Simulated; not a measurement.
# RbBr: why a crystal expands when it is heated

RbBr, cubic, space group Fm3̄m (No. 225). Phonons at six volumes (PBE+D3(BJ), Quantum ESPRESSO) give the vibrational free energy that is added to the static energy. Triangles mark the minima; the curves are shifted so that they don't overlap.

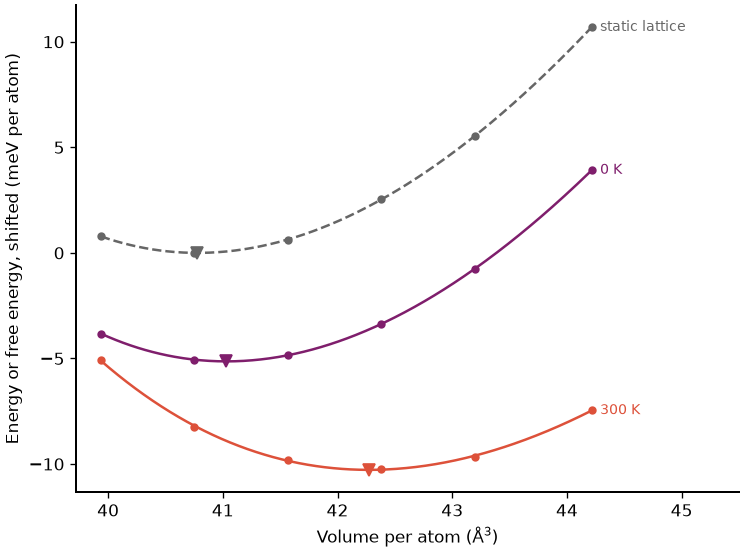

Zero-point vibrations alone move the best volume from 40.77 to 41.03 Å³ per atom, by 0.63 %. At 300 K the minimum lies at 42.27 Å³, 3.0 % above that at 0 K. Where phonons soften on expansion, a larger volume gains entropy, and with temperature that outweighs the elastic cost.

Unless a measurement is named, the values are calculated.

Measured cost of this study's runs, whether or not they are used above (PBE+D3(BJ), RbBr, cutoff 40 Ry), on shared hosts:

| program | run | atoms | k-mesh | supercell | hardware | runs | wall time |
| --- | --- | --- | --- | --- | --- | --- | --- |
| Quantum ESPRESSO's pw.x | SCF | 2 | 4×4×4 | – | 8 MPI ranks of Arm Neoverse N1 | 1 | 3.5 s |
| Quantum ESPRESSO's pw.x | cell relaxation | 2 | 6×6×6 | – | 8 MPI ranks of Arm Neoverse N1 | 1 | 27 s |
| Quantum ESPRESSO's pw.x | SCF | 2 | 8×8×8 | – | 8 MPI ranks of Arm Neoverse N1 | 6 | 6.3 to 6.9 s each |
| Quantum ESPRESSO's d3hess.x | Hessian of the dispersion term | 2 | 8×8×8 | – | 1 thread of Arm Neoverse N1 | 5 | 2.1 to 2.2 s each |
| Quantum ESPRESSO's ph.x | phonons by linear response | 2 | 8×8×8 | – | 8 MPI ranks of Arm Neoverse N1 | 6 | 2 to 2.2 min each |
| Quantum ESPRESSO's pw.x | SCF | 16 in the unit cell | 2×2×2 | 2×2×2 | 4 MPI ranks of Arm Neoverse N1 | 7 | 3.2 to 3.9 min each |

Each time is that of one step. Some steps read the files of earlier runs, which need not all be listed here.

[This study's Quantum ESPRESSO runs used version 7.5.]
